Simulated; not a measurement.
# Band structure of SiSe₂

A single layer of SiSe₂ with a hexagonal cell, 2.9 Å from its lowest to its highest nuclei, a = 3.508 Å in the plane. The plot shows bands calculated with the PBE functional (a plane-wave cutoff of 420 eV and 9 × 9 × 1 k-points). Zero is the top of the valence band.

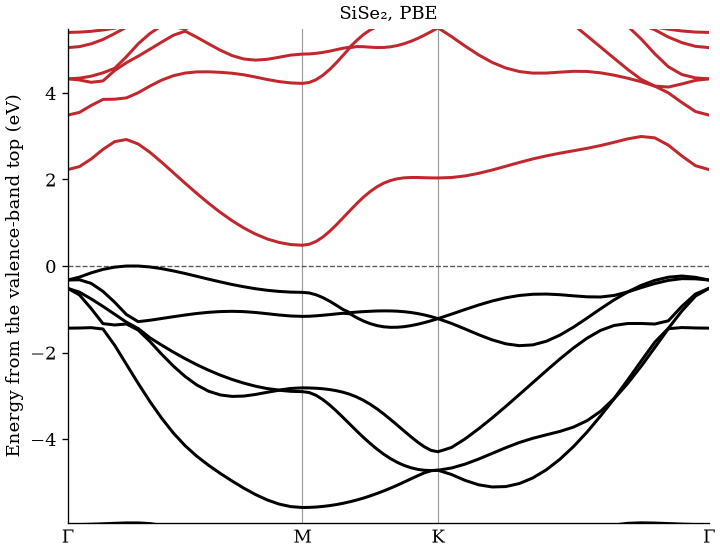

## Read from the plot

1. Where on the path is the highest filled state?
2. Where is the bottom of the conduction band?
3. Is the gap on this path direct, and how large is it?

## Answers

1. Between Γ and M (about 25 % of the way from Γ).
2. At M.
3. Indirect, 0.48 eV; the smallest vertical gap is 1.09 eV.

PBE as a rule gives too small a gap, so the measured one is probably larger. The run leaves out spin–orbit coupling, which splits some of these bands by up to a few tenths of an eV.

Cost of the run (SCF and bands, PBE, SiSe2, 3 atoms, k-mesh 9×9×1, cutoff 420 eV): 1.9 s of wall time on 4 threads of Arm Neoverse V2, shared host.
